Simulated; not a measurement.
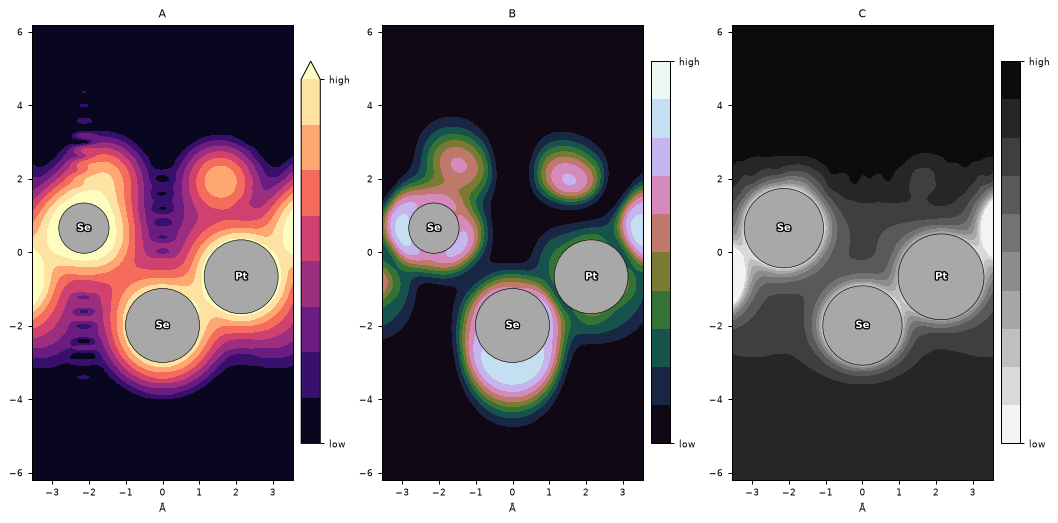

PtSe₂O (slab): 3 fields on the (110) plane of the calculation cell, a cut from vacuum to vacuum, with unlabelled colour scales. Grey discs cover the atomic cores.

Not relaxed (largest force 1.7 eV/Å); PAW files of the earlier set (soft_1); the program warned that a starting moment wasn't kept; spin-polarised, but the moments vanished.

Theory: DFT PBE+D3(BJ), scalar-relativistic, plane waves, PAW.

Question: Which field does each panel show? The fields are: electron localisation function, electrostatic potential energy of an electron and valence pseudo-density.

Answer: Panel A: valence pseudo-density. Panel B: electron localisation function. Panel C: electrostatic potential energy of an electron (low next to the atoms, rising into the space between them). From the grid: Pt–Se (2.52 Å): the density is about 0.57 e/Å³ at the midpoint; the ELF is about 0.45 at the midpoint.

A run of the PBE+D3(BJ) relaxation behind this (4 atoms in its input) took 3.5 min (wall time) on one thread of Intel Xeon Platinum 8488C (Sapphire Rapids), with a peak memory of 0.68 GiB. The host was shared with other jobs. The program was a development build.
